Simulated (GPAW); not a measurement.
Two runs for the Mg K edge of atom 2 in Mg2Ge (Fm-3m). Run A: GPAW, revPBE, excited-electron core hole (neutral cell), 18-atom cell with 7.8 Å between holes, 3×3×3 k points, dipole transitions, Gaussian full width 0.9 eV up to 4 eV, rising linearly to 3.5 eV at 25 eV. Run B differs in one choice.

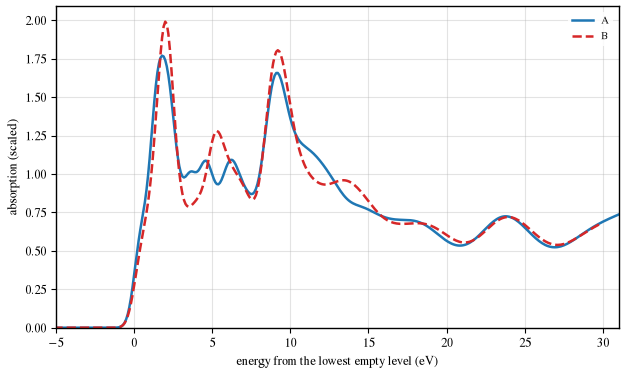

Energy from the lowest empty level; intensity scaled to a mean of 1 over the first 20 eV.

The database entry behind the starting cell differs from later determinations by our own check (0.1 to 0.3 % short, probably kX units), so it need not match the best structure at ambient conditions.

Question: What was changed?
a) the size of the supercell
b) the plane-wave cutoff
c) the volume of the cell
d) the broadening

(a): run B changes the supercell atoms from 18 to 9, and the k mesh follows the cell. Against the first run the r.m.s. difference is 11 %. The highest intensity below 16 eV goes from 1.8 eV (1.77) to 2.0 eV (1.99). Other settings could leave a like mark; this is the one that was changed.

Run times and hardware (GPAW, revPBE, Mg2Ge, cutoff 430 eV), all on 4 MPI ranks of Arm Neoverse V2, shared host:

| run | atoms | k-mesh | spectrum's k-mesh | empty bands | core hole | wall time |
| --- | --- | --- | --- | --- | --- | --- |
| SCF | 3 | 7×7×7 | – | – | – | 4.7 s |
| core-level spectrum | 18 | 3×3×3 | 3×3×3 | 234 | XCH | 4.8 min |
| core-level spectrum | 9 | 4×4×4 | 5×5×5 | 119 | XCH | 3.7 min |

[Hosts, paths, dates, database ids (printed as entryN), source tags and the programs' standing remarks are cut or masked in the printed files.]

[Lists of maxima count a maximum above −3 eV only where it reaches 4 % of the highest in the window and stands out from its surroundings by 2 % of it (1.5 % where it reaches 55 %); shoulders and weaker maxima are passed over, and of the rest the first, up to two pre-edge ones and the few strongest are named.]
